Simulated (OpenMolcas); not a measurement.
# Pr³⁺ among point charges: CASSCF levels and susceptibility, part 2 of 2

Aim: the splitting of the states of Pr³⁺ in the field of 6 point charges, its lowest levels with spin-orbit coupling and its magnetic susceptibility.

OpenMolcas 26.06; ANO-RCC-VDZP, DKH2, active space 2 electrons in 7 orbitals (4f), orbitals: highest spin of each parity. Surroundings: 6 point charges of -0.25 e arranged as a trigonal prism (D3h), 2.66 Å from the ion, with a polar angle of 52.5° against the regular 49.1°. Earlier steps stand in the parts before.

## 5. RASSI: spin-orbit coupling between the states

Input file a.inp:

```
&RASSI
NrOfJobIphs=2 21 27
1 2 3 4 5 6 7 8 9 10 11 12 13 14 15 16 17 18 19 20 21
1 2 3 4 5 6 7 8 9 10 11 12 13 14 15 16 17 18 19 20 21 22 23 24 25 26 27
IphNames
JOB001
JOB002
EJob
SpinOrbit
DIPRint=1.0
SOCoupling=1000.0
Subsets=2
Property=9
'ANGMOM' 1 'ANGMOM' 2 'ANGMOM' 3 'MLTPL  1' 1 'MLTPL  1' 2 'MLTPL  1' 3
'AMFI' 1 'AMFI' 2 'AMFI' 3
SOProperty=3
'ANGMOM' 1 'ANGMOM' 2 'ANGMOM' 3
```

Command:

```sh
> OMP_NUM_THREADS=1 MOLCAS_MEM=2252 MOLCAS_PROJECT=a pymolcas a.inp > a.log
```

What it wrote:

```text
SPIN-FREE ENERGIES:
  (Shifted by EMIN (a.u.) =      -9229.3803295019)

 SF State       Relative EMIN(au)   Rel lowest level(eV)    D:o, cm**(-1)      L_eff

     1             0.0000000000        0.0000000000              0.0000         5.0
     2             0.0000000000        0.0000000000              0.0000         5.0
     3             0.0000611726        0.0016645926             13.4258         5.0
     4             0.0000611726        0.0016645926             13.4258         5.0
     5             0.0000696894        0.0018963441             15.2950         5.0
     6             0.0000830251        0.0022592294             18.2219         5.0
     7             0.0001812811        0.0049329099             39.7866         5.0
     8             0.0001812811        0.0049329099             39.7866         5.0
     9             0.0002590463        0.0070490101             56.8541         5.0
    10             0.0002590463        0.0070490101             56.8541         5.0
    11             0.0002868050        0.0078043624             62.9464         5.0
    12             0.0273336871        0.7437875181           5999.0509         3.0
    13             0.0273336871        0.7437875181           5999.0509         3.0
    14             0.0273833105        0.7451378390           6009.9420         3.0
    15             0.0273833105        0.7451378390           6009.9420         3.0
    16             0.0274116155        0.7459080577           6016.1542         3.0
    17             0.0274457798        0.7468377138           6023.6524         3.0
    18             0.0274530046        0.7470343120           6025.2381         3.0
    22             0.0310862144        0.8458989864           6822.6354         4.0
    23             0.0311040199        0.8463835004           6826.5433         4.0
    24             0.0311425167        0.8474310513           6834.9924         4.0
    25             0.0311425167        0.8474310513           6834.9924         4.0
    26             0.0311764109        0.8483533587           6842.4313         4.0
    27             0.0311764109        0.8483533587           6842.4313         4.0
    28             0.0312423723        0.8501482593           6856.9081         4.0
    29             0.0312423723        0.8501482593           6856.9081         4.0
    30             0.0312893046        0.8514253536           6867.2086         4.0
    31             0.0960354813        2.6132585748          21077.3519         2.0
    32             0.0962798420        2.6199079682          21130.9828         2.0
    33             0.0962798420        2.6199079682          21130.9828         2.0
    34             0.0962834916        2.6200072784          21131.7838         2.0
    35             0.0962834916        2.6200072784          21131.7838         2.0
    36             0.1162029297        3.1620428027          25503.5952         6.0
    37             0.1162029442        3.1620431967          25503.5983         6.0
    38             0.1165571037        3.1716803694          25581.3274         6.0
    39             0.1165571037        3.1716803694          25581.3274         6.0
    40             0.1167159260        3.1760021423          25616.1848         6.0
    41             0.1167159260        3.1760021423          25616.1848         6.0
    42             0.1167274722        3.1763163306          25618.7189         6.0
    43             0.1167362657        3.1765556149          25620.6489         6.0
Eigenvalues of complex Hamiltonian:
   -----------------------------------
  (Shifted by EMIN (a.u.) =      -9229.3803295019)

 SO State       Relative EMIN(au)   Rel lowest level(eV)    D:o, cm**(-1)     J-value

     1            -0.0122182909        0.0000000000              0.0000         2.9
     2            -0.0122113148        0.0001898286              1.5311         2.9
     3            -0.0121938960        0.0006638190              5.3541         1.6
     4            -0.0121938960        0.0006638186              5.3541         1.6
     5            -0.0121137932        0.0028435276             22.9346         3.5
     6            -0.0121137932        0.0028435276             22.9346         3.5
     7            -0.0120165019        0.0054909578             44.2876         3.9
     8            -0.0120165018        0.0054909624             44.2876         3.9
     9            -0.0119790138        0.0065110607             52.5152         4.0
    10            -0.0018256147        0.2827991252           2280.9288         3.3
    11            -0.0018256147        0.2827991257           2280.9288         3.3
    12            -0.0018094034        0.2832402573           2284.4867         1.8
    13            -0.0018094034        0.2832402573           2284.4867         1.8
    14            -0.0017651348        0.2844448684           2294.2026         4.1
    15            -0.0017611816        0.2845524396           2295.0702         4.1
    16            -0.0016832659        0.2866726355           2312.1707         4.6
    17            -0.0016832659        0.2866726357           2312.1707         4.6
    18            -0.0016228646        0.2883162374           2325.4273         4.9
    19            -0.0016228643        0.2883162463           2325.4274         4.9
    20            -0.0016006956        0.2889194866           2330.2928         5.0
    21             0.0091124490        0.5804390022           4681.5563         3.7
    22             0.0091124490        0.5804390022           4681.5563         3.7
    23             0.0091556595        0.5816148212           4691.0399         4.6
    24             0.0091556595        0.5816148209           4691.0399         4.6
    25             0.0091627126        0.5818067457           4692.5879         2.0
    26             0.0091627402        0.5818074969           4692.5939         2.0
    27             0.0092289886        0.5836102056           4707.1338         5.3
    28             0.0092381760        0.5838602083           4709.1502         5.3
    29             0.0093088114        0.5857822950           4724.6528         5.7
    30             0.0093088114        0.5857822950           4724.6528         5.7
    31             0.0093603484        0.5871846877           4735.9639         5.9
    32             0.0093603485        0.5871846919           4735.9639         5.9
    33             0.0093784970        0.5876785376           4739.9471         6.0
    34             0.0188478972        0.8453540442           6818.2402         1.8
    35             0.0188478972        0.8453540427           6818.2402         1.8
    36             0.0188749569        0.8460903767           6824.1791         2.0
    37             0.0189009309        0.8467971652           6829.8797         1.0
    38             0.0189009309        0.8467971651           6829.8797         1.0
    39             0.0254893776        1.0260779327           8275.8766         2.5
    40             0.0254924495        1.0261615229           8276.5508         2.4
    41             0.0255148599        1.0267713421           8281.4694         2.9
Weights of the five most important spin-orbit-free states for each spin-orbit state.

 SO State  Total energy (au)           Spin-free states, spin, and weights
 -------------------------------------------------------------------------------------------------------
    1        -0.012218       1 1.0  0.3261    2 1.0  0.3261    5 1.0  0.2812   23 0.0  0.0252    8 1.0  0.0204
    2        -0.012211       2 1.0  0.3149    1 1.0  0.3149    6 1.0  0.2808    7 1.0  0.0318    8 1.0  0.0318
    3        -0.012194       3 1.0  0.3975    4 1.0  0.3975    2 1.0  0.1582   27 0.0  0.0244    5 1.0  0.0122
    4        -0.012194       4 1.0  0.3975    3 1.0  0.3975    1 1.0  0.1582   26 0.0  0.0244    5 1.0  0.0122
    5        -0.012114       6 1.0  0.2532    5 1.0  0.2475    8 1.0  0.1953    7 1.0  0.1736    9 1.0  0.0519
    6        -0.012114       6 1.0  0.2532    5 1.0  0.2475    7 1.0  0.1953    8 1.0  0.1736    9 1.0  0.0519
    7        -0.012017       9 1.0  0.4236    8 1.0  0.1875    7 1.0  0.1875   11 1.0  0.1751   28 0.0  0.0253
    8        -0.012017      10 1.0  0.4236    7 1.0  0.1875    8 1.0  0.1875   11 1.0  0.1751   29 0.0  0.0253
    9        -0.011979      11 1.0  0.4422   10 1.0  0.2659    9 1.0  0.2659   30 0.0  0.0253   16 1.0  0.0004
   10        -0.001826       2 1.0  0.5264    5 1.0  0.1526    6 1.0  0.1447    4 1.0  0.0840    3 1.0  0.0840
   11        -0.001826       1 1.0  0.5264    5 1.0  0.1526    6 1.0  0.1447    3 1.0  0.0840    4 1.0  0.0840
   12        -0.001809       4 1.0  0.8313    2 1.0  0.0841    1 1.0  0.0841   10 1.0  0.0003    3 1.0  0.0001
```

These steps took 10 s in all on 1 thread of Intel Xeon Platinum 8559C (Emerald Rapids), shared host.

Spin-free states, with their symmetry labels:

```
  state  degeneracy  E (cm-1)  free-ion L (%)
     3E           2         0         H (100)
     3E           2        13         H (100)
    3A1           1        15         H (100)
    3A2           1        18         H (100)
     3E           2        40         H (100)
     3E           2        57         H (100)
    3A2           1        63         H (100)
     3E           2      5999         F (100)
     3E           2      6010         F (100)
    3A2           1      6016         F (100)
    3A1           1      6024         F (100)
    3A2           1      6025         F (100)
    1A1           1      6823         G (100)
    1A2           1      6827         G (100)
     1E           2      6835         G (100)
     1E           2      6842         G (100)
     1E           2      6857         G (100)
    1A1           1      6867         G (100)
    1A1           1     21077         D (100)
     1E           2     21131         D (100)
     1E           2     21132         D (100)
singlet           2     25504         I (100)
     1E           2     25581         I (100)
     1E           2     25616         I (100)
```

With spin-orbit coupling:

| E (cm-1) | Degeneracy | Label | 2S+1 | J | abs mJ (%) | g |
| --- | --- | --- | --- | --- | --- | --- |
| 0.0 | 1 | A2 | 3 | 4.00 | 3 (100) |  |
| 1.5 | 1 | A1 | 3 | 4.00 | 3 (100) |  |
| 5.4 | 2 | E | 3 | 4.00 | 4 (100) | 0.00 0.00 6.43 |
| 22.9 | 2 | E | 3 | 4.00 | 2 (100) | 0.00 0.00 3.19 |
| 44.3 | 2 | E | 3 | 4.00 | 1 (100) | 0.00 0.00 1.60 |
| 52.5 | 1 | A1 | 3 | 4.00 | 0 (100) |  |
| 2281 | 2 | E | 3 | 5.00 | 4 (100) | 0.00 0.00 8.26 |
| 2284 | 2 | E | 3 | 5.00 | 5 (100) | 0.00 0.00 10.34 |
| 2294 | 1 | A1 | 3 | 5.00 | 3 (100) |  |
| 2295 | 1 | A2 | 3 | 5.00 | 3 (100) |  |
| 2312 | 2 | E | 3 | 5.00 | 2 (100) | 0.00 0.00 4.13 |
| 2325 | 2 | E | 3 | 5.00 | 1 (100) | 0.00 0.00 2.07 |
| 2330 | 1 | A2 | 3 | 5.00 | 0 (100) |  |
| 4682 | 2 | E | 3 | 6.00 | 5 (100) | 0.00 0.00 11.66 |
| 4691 | 2 | E | 3 | 6.00 | 4 (100) | 0.00 0.00 9.33 |
| 4693 | 2 |  | 3 | 6.00 | 6 (100) | 0.00 0.00 14.00 |
| 4707 | 1 | A2 | 3 | 6.00 | 3 (100) |  |
| 4709 | 1 | A1 | 3 | 6.00 | 3 (100) |  |
| 4725 | 2 | E | 3 | 6.00 | 2 (100) | 0.00 0.00 4.67 |
| 4736 | 2 | E | 3 | 6.00 | 1 (100) | 0.00 0.00 2.34 |
| 4740 | 1 | A1 | 3 | 6.00 | 0 (100) |  |
| 6818 | 2 | E | 3 | 2.00 | 1 (100) | 0.00 0.00 1.33 |
| 6824 | 1 | A1 | 3 | 2.00 | 0 (100) |  |
| 6830 | 2 | E | 3 | 2.00 | 2 (100) | 0.00 0.00 2.70 |

The table of states holds 24 of 31 computed; the rest, higher up, is left out. Labels of spin-orbit levels are those of the rotation subgroup (D3 for D3h). Principal g values are given for doublets only; a zero marks a field direction without first-order Zeeman splitting.

Powder χT (cm³ K/mol): 0.93 at 2 K, 1.26 at 5 K, 1.44 at 10 K, 1.54 at 20 K, 1.61 at 50 K, 1.62 at 100 K, 1.63 at 150 K, 1.64 at 200 K, 1.64 at 250 K, 1.65 at 300 K.

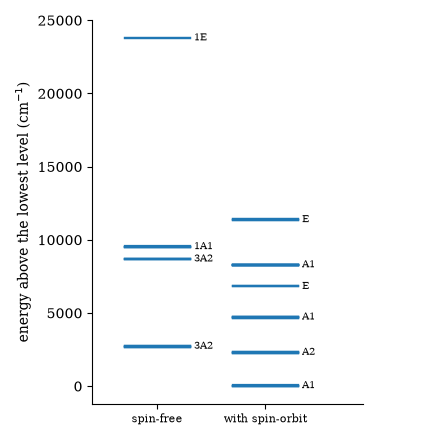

The states in the field without (left) and with (right) spin-orbit coupling.

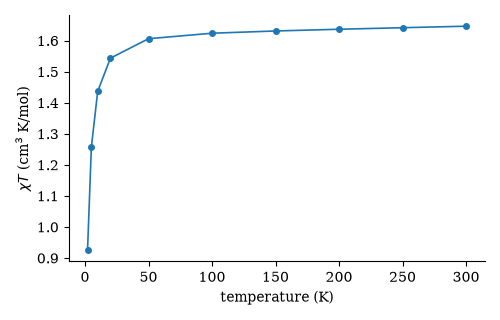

χT against temperature.

Stevens parameters of the J = 4 multiplet, 53 cm⁻¹ wide (cm⁻¹): B20 = -9.420e-01, B40 = 1.129e-02, B60 = 2.545e-05, B66 = 3.048e-04.

## 6. Summary of results

This closing draws on all 2 parts.

| quantity | value |
| --- | --- |
| method | CASSCF |
| spin-free ground state | 3E, 2-fold in its orbital part |
| first state of the same spin within the active space | 3E at 13.4 cm⁻¹ |
| lowest level | 1-fold A2 |
| next level | 1.5 cm⁻¹ |
| χT at 300 K | 1.65 cm³ K/mol |
| effective moment at 300 K | 3.63 μB |

In words: The spin-free ground state (3E) comes to 100 % from free-ion H terms and keeps the highest spin of the shell. The singlets rest on orbitals optimised for another spin in at least one step, which raises them against the optimised states. Not all states of the active space went into the spin-orbit step. Point charges carry no covalency, so the field is a model and not that of real ligands.
